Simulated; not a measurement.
Single-point calculation of CH4FNSi

System: CH4FNSi, SMILES C#N.[SiH3]F.
Method: RKS PBE-D4/def2-TZVPPD.

The geometry: rigid move from PBE0-D4/def2-TZVP.

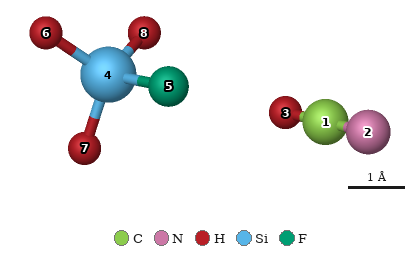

*The structure as given in the input (ball-and-stick view, seen at a tilt; atoms are numbered from 1 in the order of the input).*

Bond lengths as drawn: C–H 1.07 Å, C–N 1.15 Å, F–Si 1.61 Å and H–Si 1.48 Å.

### Summary

- outcome: converged
- total energy: −13179.5539 eV
- mean-field energy: −13179.4827 eV
- dispersion energy: −0.0712 eV
- SCF solution under orbital rotations: stable
- hardware: 4 threads of Arm Neoverse V1, 23 GiB of memory available, shared host
- wall time: 1.3 s (CPU time 4.5 s)
- peak memory: 0.49 GiB

### The input
```yaml
crystal:
  periodic: [false, false, false]
  atoms:
    - {symbol: C, position_ang: [-0.194521, 0.228897, -2.924911]}
    - {symbol: N, position_ang: [-0.259689, 0.309263, -4.066223]}
    - {symbol: H, position_ang: [-0.133491, 0.153600, -1.857135]}
    - {symbol: Si, position_ang: [0.190705, -0.224224, 2.862201]}
    - {symbol: F, position_ang: [0.065903, -0.083758, 1.261717]}
    - {symbol: H, position_ang: [0.296039, 1.140467, 3.424562]}
    - {symbol: H, position_ang: [1.406282, -1.018049, 3.148623]}
    - {symbol: H, position_ang: [-1.026202, -0.912211, 3.347512]}
basis:
  gaussian: {orbitals: "def2-TZVPPD.json"}
hamiltonian: {xc: pbe, dispersion: d4}
```

Launch command:
```bash
dft run in.yaml --threads 4 --pin off --events-out ev --progress --plain --max-ram 9574MiB
```

### Log
```
Functional definition: PBE
  name "PBE"
  cite "Perdew, Burke & Ernzerhof, Phys. Rev. Lett. 77, 3865 (1996) doi:10.1103/PhysRevLett.77.3865"
  parent pbe
  parameter kappa = 0.804
  parameter beta = 0.06672455060314922
  exchange = pbe_x(kappa = kappa, mu = beta*pi^2/3)
  correlation = pbe_c(beta = beta)
1091 factors; their error is unknown
mean field evaluation 1: about -13173.0126 eV, gradient 5.8e1 eV
mean field evaluation 2: about -13153.1666 eV, gradient 1.1e2 eV
mean field evaluation 4: about -13179.3000 eV, gradient 1.1e1 eV
mean field evaluation 8: about -13179.4825 eV, gradient 3.8e-1 eV
mean field evaluation 16: about -13179.4827 eV, gradient 3.0e-5 eV
mean field -13179.48267347 eV, -484.3370548757 hartree, gradient 3.0e-5 eV, S^2 0.000000; 0 other end points of the search recorded, 0 dependent functions left out
reference -13179.48272857 eV, -484.3370569007 hartree; 20, 20 occupied and 210, 210 virtual orbitals, 1091 factors
Total energy: -13179.55388433 eV, -484.3396718265 hartree
```
